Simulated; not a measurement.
Run report: LaNiSn, single-point calculation

System: LaNiSn (12 atoms in the cell).
Method: DFT, PBEsol, plane waves, PAW, no spin polarisation.

The structure derives from a Materials Project entry. Figures and captions count atoms from 1; the log counts them from 0 in places.

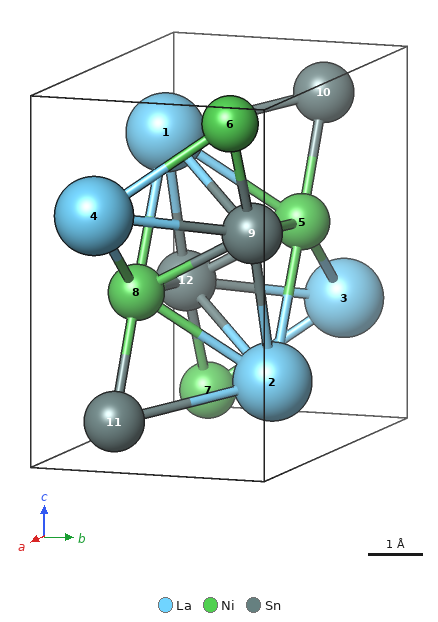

Fig. 1: The input geometry (ball-and-stick view of the cell of the calculation, seen slightly off an axis; atoms are numbered from 1 in the order of the input). An atom can appear more than once, as a periodic image.

### Input
```yaml
crystal:
  lattice:
    - [7.779512591, 0.0, 0.0]
    - [0.0, 4.6825984386, 0.0]
    - [0.0, 0.0, 7.0874971596]
  atoms:
    - { symbol: La, position: [0.4652459148, 0.25, 0.8196475193] }
    - { symbol: La, position: [0.5347540852, 0.75, 0.1803524807] }
    - { symbol: La, position: [0.0347540852, 0.75, 0.3196475193] }
    - { symbol: La, position: [0.9652459148, 0.25, 0.6803524807] }
    - { symbol: Ni, position: [0.3307184494, 0.75, 0.5756937277] }
    - { symbol: Ni, position: [0.8307184494, 0.75, 0.9243062723] }
    - { symbol: Ni, position: [0.1692815506, 0.25, 0.0756937277] }
    - { symbol: Ni, position: [0.6692815506, 0.25, 0.4243062723] }
    - { symbol: Sn, position: [0.6762880154, 0.75, 0.6030335841] }
    - { symbol: Sn, position: [0.1762880154, 0.75, 0.8969664159] }
    - { symbol: Sn, position: [0.8237119846, 0.25, 0.1030335841] }
    - { symbol: Sn, position: [0.3237119846, 0.25, 0.3969664159] }
basis:
  ecutwfc: 420
kpoints:
  mp_grid: { grid: [4, 8, 4] }
hamiltonian:
  xc: pbesol
scf:
  occupations: { method: cold, width: 0.01 }
output:
  forces: true
  eigenvalues: true
  stress: true
```

Machine: 8 threads of Arm Neoverse V1, 24 GiB of memory available, shared host.

Launched with:
```bash
dft run input.yaml --threads 8 --pin off --max-ram 14336MiB --backend cpu --events-out ev --progress --plain --runs-dir out
```

### What the program printed
```
Engine: dft, aarch64-unknown-linux-gnu
Pseudopotentials: kind: paw
Pseudopotential: La, paw, valence charge 11, recommended cutoff 420 eV (normal), La.paw
Pseudopotential: Ni, paw, valence charge 18, recommended cutoff 420 eV (normal), Ni.paw
Pseudopotential: Sn, paw, valence charge 14, recommended cutoff 420 eV (normal), Sn.paw
Functional definition: PBEsol
  exchange = pbesol_x
  correlation = pbesol_c
Crystal: 12 atoms, lattice volume = 258.186 Å³
Basis set: ecut = 420 eV, 5033 PW (Γ), exchange–correlation on 108×64×96 points (8 copies of the dense FFT grid, shifted against one another)
Bands: 104, of which v1, the nominal top of the filled ones, is band 86 counted from 1 (85 counted from 0)
Symmetry: 8 space group operations
Space group: Pnma (ITA 62), of the structure as read, at distance tolerance 6.4e-5 Å
k-points: 45 of 128
Non-local potential: La, projectors of the file, l = 0: 3, l = 1: 2, l = 2: 2, l = 3: 3
Non-local potential: Ni, projectors of the file, l = 0: 3, l = 1: 2, l = 2: 3, l = 3: 1
Non-local potential: Sn, projectors of the file, l = 0: 2, l = 1: 2, l = 2: 2, l = 3: 2
PAW form: soft (Blöchl's): semilocal exchange-correlation on the pseudo side does not see the compensation charge
PAW frozen core: La, regenerated for the run's functional, and the local potential with it (the file was generated under x = pbe(κ = 0.804, μ = 0.2195149727645171), c = pbe(β = 0.06672455060314922))
PAW frozen core: Ni, regenerated for the run's functional, and the local potential with it (the file was generated under x = pbe(κ = 0.804, μ = 0.2195149727645171), c = pbe(β = 0.06672455060314922))
PAW frozen core: Sn, regenerated for the run's functional, and the local potential with it (the file was generated under x = pbe(κ = 0.804, μ = 0.2195149727645171), c = pbe(β = 0.06672455060314922))
PAW one-centre angular grid: La, 590 points (default); XC on 64 Gauss nodes
PAW one-centre angular grid: Ni, 590 points (default); XC on 64 Gauss nodes
PAW one-centre angular grid: Sn, 590 points (default); XC on 64 Gauss nodes
Initial density: superposition of atomic densities (neutral atoms: chi_scale 0, normalization atom), corrected by the library's trained network
Initial wavefunctions: pseudopotential atomic-orbital guess
Functional: x = pbesol(κ = 0.804, μ = 0.12345679012345678), c = pbesol(β = 0.046)
SCF iter   1: F=—  HF=-71672.020979 eV  |F-HF|=—  |Δ(HF+E_count)|=         —  Δρ=1.64e-2  dr2=5.16e-1  ethr=1.77e-3  ⟨swp⟩=7.3  Hψ=20122  notcnv=0  defer=74
preconditioner: auto → Resta (q_TF=auto, 2.550 Å⁻¹)  ε∞=5.8  [insulator: Δε(μ)=0.010 eV  Ē_g=12.134 eV  σ=0.010 eV  W_gap=0.64  n_scr=68 (ndim 8)  ℏωp=26.6 eV  f_vac=0.000  D(μ)=6.67/eV (n_scr^D=42)  ε∞_Penn≈5.8]
SCF iter   2: F=—  HF=-71671.976617 eV  |F-HF|=—  |Δ(HF+E_count)|=   4.44e-2  S|Δr|=    0.00e0  Δρ=3.44e-3  dr2=2.62e-2  ethr=3.00e-4  ⟨swp⟩=2.1  Hψ=9480  notcnv=0  defer=541
SCF iter   3: F=—  HF=-71671.973700 eV  |F-HF|=—  |Δ(HF+E_count)|=   2.92e-3  S|Δr|=    0.00e0  Δρ=1.09e-3  dr2=2.81e-3  ethr=1.52e-5  ⟨swp⟩=2.1  Hψ=7127  notcnv=0  defer=369
automatic band count: iteration 3 solves 100 bands in place of 104: the levels show a gap, and the empty bands left out lie too high to hold charge; the band table lists the bands solved (type scf.n_extra_bands for more)
SCF iter   4: F=—  HF=-71671.973416 eV  |F-HF|=—  |Δ(HF+E_count)|=   2.84e-4  S|Δr|=    0.00e0  Δρ=2.44e-4  dr2=1.09e-4  ethr=1.63e-6  ⟨swp⟩=2.1  Hψ=8209  notcnv=0  defer=369
SCF iter   5: F=—  HF=-71671.973407 eV  |F-HF|=—  |Δ(HF+E_count)|=   9.27e-6  S|Δr|=    0.00e0  Δρ=5.46e-5  dr2=5.40e-6  ethr=6.35e-8  ⟨swp⟩=2.0  Hψ=5599  notcnv=0  defer=369
SCF iter   6: F=—  HF=-71671.973633 eV  |F-HF|=—  |Δ(HF+E_count)|=   2.26e-4  S|Δr|=    0.00e0  Δρ=1.52e-5  dr2=4.88e-7  ethr=3.14e-9  ⟨swp⟩=2.1  Hψ=8006  notcnv=0  defer=369
SCF iter   7: F=-71671.973633 eV  HF=-71671.973633 eV  |F-HF|=1.84e-8  |Δ(HF+E_count)|=   1.69e-8  S|Δr|=    0.00e0  Δρ=4.14e-6  dr2=2.96e-8  ethr=5.81e-11  ⟨swp⟩=14.2  Hψ=24642  notcnv=0
SCF 1 converged in 7 iterations: F = -71671.973633 eV  dr2 = 2.96e-8
  greatest PAW one-centre occupation: 1.001 electrons in one spin orbital (limit 2), on the Ni atom at site 7 (counted from 0), in its partial waves of l = 1
```

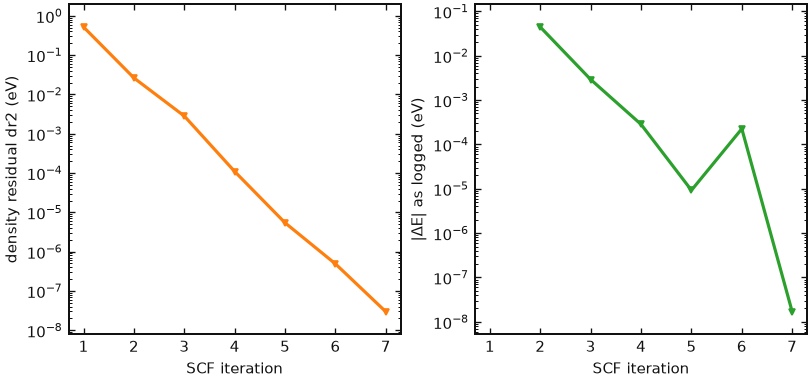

Fig. 2: Convergence of the self-consistent field: density residual dr2 and size of the energy change against the SCF iteration. The residual falls at every step.

```
SCF converged after 7 iterations
Stability not checked: this state was not tested for a lower state beside it, because cold or Methfessel-Paxton smearing, or corrected tetrahedra, fill the levels in a way that the test cannot read (fill_not_monotonic; see scf.lower_state_search)
Free energy (F): -71671.973633 eV
Harris-Foulkes:  -71671.973633 eV  (|F-HF|=1.84e-8)
Internal energy: -71671.973617 eV  (E = F + TS)
E sigma→0 (E₀):  -71671.973628 eV
Entropy (-TS):   -0.000016 eV (-0.001 meV/atom)
Fermi energy:    13.901412 eV
--- Per-component energies (eV) ---
  E_band       = -1590.600869
  E_kinetic    = 2674.760953
  E_local      = -23519.089429  (includes V_loc(G=0)·N_el)
  E_nonlocal   = 2829.411578
  E_hartree    = 10832.101458
  E_xc         = -2413.487269
  E_vxc        = -1421.928119  (∫ρ·V_xc dr)
  E_paw        = -43980.774950  (= ΣΔE_a)
  E_vpaw       = -3817.933764  (= ΣTr[D̂ρ^β])
  E_aug_tail   = 0.001955  (compensation charges beyond the density's cutoff)
  E_ewald      = -18097.504464
  E_core_change = 2.606552  (= ΣΔE_core)
  E_smearing   = -0.000016  (= −TS)
  E_closure    = -0.000000  (closes the sum)
  Σ components = -71671.973633   (vs F -71671.973633, Δ=0.00e0)
--- Forces (eV/Å), atoms counted from 1 ---
  atom   1  La     0.00346337     0.00000000    -0.00008602
  atom   2  La    -0.00346337     0.00000000     0.00008602
  atom   3  La    -0.00346337     0.00000000    -0.00008602
  atom   4  La     0.00346337     0.00000000     0.00008602
  atom   5  Ni     0.00112951     0.00000000     0.00067298
  atom   6  Ni     0.00112951     0.00000000    -0.00067298
  atom   7  Ni    -0.00112951     0.00000000     0.00067298
  atom   8  Ni    -0.00112951     0.00000000    -0.00067298
  atom   9  Sn     0.00975263     0.00000000    -0.00229947
  atom  10  Sn     0.00975263     0.00000000     0.00229947
  atom  11  Sn    -0.00975263     0.00000000    -0.00229947
  atom  12  Sn    -0.00975263     0.00000000     0.00229947
  max |Σ_I F_I| component: 3.47e-18 eV/Å
--- Stress (GPa, compression-positive) ---
       -0.007266       0.000000       0.000000
        0.000000       0.006377       0.000000
        0.000000       0.000000      -0.014310
  P = ⅓ Tr σ = -0.0051 GPa (-0.051 kbar)
--- Band table (eV; the first three rows and the last of 45) ---
  k-point 0: bands = ["-88.6431", "-88.6431", "-88.6431", "-88.6431", "-49.2467", "-49.2467", "-49.2466", "-49.2466", "-49.1816", "-49.1815", "-49.1811", "-49.1811", "-49.1651", "-49.1651", "-49.1649", "-49.1648", "-18.5023", "-18.4673", "-18.3559", "-18.3251", "-6.8599", "-6.8569", "-6.8525", "-6.8505", "-6.8450", "-6.8360", "-6.8357", "-6.8330", "-6.8307", "-6.8300", "-6.8253", "-6.8231", "-6.8198", "-6.8185", "-6.8140", "-6.8111", "-6.8059", "-6.8023", "-6.7950", "-6.7901", "-2.7578", "-2.6465", "-2.6084", "-2.5092", "-2.3961", "-2.3198", "-2.1061", "-1.9921", "-1.9861", "-1.9474", "-1.9128", "-1.8873", "4.8911", "6.5481", "6.5761", "7.0482", "9.9611", "10.1255", "10.7536", "10.8767", "11.0133", "11.0809", "11.2118", "11.5965", "11.6448", "11.6587", "11.6896", "11.7390", "11.9467", "12.0411", "12.1420", "12.2569", "12.2795", "12.3537", "12.3568", "12.3576", "12.4939", "12.4988", "12.7638", "12.8797", "12.9531", "13.0056", "13.1129", "13.1739", "13.4689", "14.0914", "14.7644", "14.7819", "14.9734", "15.1656", "15.3155", "15.3275", "15.4009", "15.7365", "15.8096", "15.9435", "15.9759", "15.9855", "15.9956", "15.9965"]
  k-point 1: bands = ["-88.6431", "-88.6431", "-88.6431", "-88.6431", "-49.2467", "-49.2467", "-49.2467", "-49.2466", "-49.1816", "-49.1815", "-49.1811", "-49.1811", "-49.1651", "-49.1651", "-49.1649", "-49.1648", "-18.4972", "-18.4726", "-18.3513", "-18.3296", "-6.8627", "-6.8602", "-6.8519", "-6.8475", "-6.8437", "-6.8416", "-6.8332", "-6.8331", "-6.8310", "-6.8279", "-6.8234", "-6.8222", "-6.8194", "-6.8181", "-6.8157", "-6.8120", "-6.8052", "-6.8027", "-6.7950", "-6.7916", "-2.7051", "-2.6481", "-2.5435", "-2.4889", "-2.4076", "-2.3860", "-2.0703", "-2.0459", "-1.9864", "-1.9803", "-1.9290", "-1.9033", "5.1255", "6.2246", "6.7966", "7.0214", "9.6200", "10.6179", "10.7286", "10.9131", "10.9349", "11.0068", "11.1303", "11.4759", "11.6734", "11.6850", "11.7171", "11.7933", "11.9686", "12.0626", "12.0833", "12.2092", "12.2768", "12.3143", "12.3433", "12.4156", "12.4958", "12.6064", "12.7573", "12.8747", "12.9858", "13.0625", "13.0738", "13.2574", "13.5450", "14.2811", "14.3588", "14.6461", "14.6627", "14.9190", "15.1384", "15.2461", "15.4088", "15.5257", "15.6048", "15.8321", "15.8681", "15.9817", "16.0260", "16.0860"]
  k-point 2: bands = ["-88.6431", "-88.6431", "-88.6431", "-88.6431", "-49.2467", "-49.2467", "-49.2467", "-49.2467", "-49.1815", "-49.1815", "-49.1811", "-49.1811", "-49.1651", "-49.1651", "-49.1649", "-49.1649", "-18.4850", "-18.4850", "-18.3404", "-18.3404", "-6.8639", "-6.8639", "-6.8484", "-6.8484", "-6.8441", "-6.8441", "-6.8326", "-6.8326", "-6.8287", "-6.8287", "-6.8208", "-6.8208", "-6.8196", "-6.8196", "-6.8145", "-6.8145", "-6.8037", "-6.8037", "-6.7941", "-6.7941", "-2.6325", "-2.6325", "-2.4702", "-2.4702", "-2.4440", "-2.4440", "-2.0989", "-2.0989", "-1.9629", "-1.9629", "-1.9512", "-1.9512", "5.6837", "5.6837", "6.9437", "6.9437", "9.9619", "9.9619", "10.7808", "10.7808", "11.0053", "11.0053", "11.3436", "11.3436", "11.7077", "11.7077", "11.7611", "11.7611", "12.0547", "12.0547", "12.1904", "12.1904", "12.2318", "12.2318", "12.4957", "12.4957", "12.4987", "12.4987", "12.8058", "12.8058", "13.1898", "13.1898", "13.5555", "13.5555", "13.6358", "13.6358", "13.9740", "13.9740", "14.6687", "14.6687", "15.0302", "15.0302", "15.3079", "15.3079", "15.7004", "15.7004", "16.0269", "16.0269", "16.0435", "16.0435"]
  k-point 44: bands = ["-88.6431", "-88.6431", "-88.6431", "-88.6431", "-49.2467", "-49.2467", "-49.2467", "-49.2467", "-49.1813", "-49.1813", "-49.1813", "-49.1813", "-49.1650", "-49.1650", "-49.1650", "-49.1650", "-18.4080", "-18.4080", "-18.4080", "-18.4080", "-6.8562", "-6.8562", "-6.8562", "-6.8562", "-6.8366", "-6.8366", "-6.8366", "-6.8366", "-6.8218", "-6.8218", "-6.8218", "-6.8218", "-6.8131", "-6.8131", "-6.8131", "-6.8131", "-6.8004", "-6.8004", "-6.8004", "-6.8004", "-2.7568", "-2.7568", "-2.7568", "-2.7568", "-2.1909", "-2.1909", "-2.1909", "-2.1909", "-1.9313", "-1.9313", "-1.9313", "-1.9313", "6.5422", "6.5422", "6.5422", "6.5422", "9.8735", "9.8735", "9.8735", "9.8735", "11.5959", "11.5959", "11.5959", "11.5959", "11.7773", "11.7773", "11.7773", "11.7773", "12.2406", "12.2406", "12.2406", "12.2406", "12.3029", "12.3029", "12.3029", "12.3029", "12.4314", "12.4314", "12.4314", "12.4314", "13.2729", "13.2729", "13.2729", "13.2729", "13.6596", "13.6596", "13.6596", "13.6596", "15.3911", "15.3911", "15.3911", "15.3911", "15.8328", "15.8328", "15.8328", "15.8328", "15.9049", "15.9049", "15.9049", "15.9049"]
```

### Key numbers

- outcome: converged
- space group (tolerance 0.01 Å): Pnma (62)
- electrons treated: 172
- free energy: −71671.9736 eV
- Fermi energy: 13.901 eV
- gap on the k-point mesh: none (metallic)
- pressure: −0.01 GPa
- largest force (length of the vector): 0.010 eV/Å
- wall time: 12 s (CPU time 95 s)
- peak memory: 1.9 GiB

### Notes

Settings chosen away from the usual ones: scf.occupations.method set to cold (from gaussian); scf.occupations.width set to 0.01 (from 0.05). The run has no spin polarisation, so a magnetic state may lie lower.
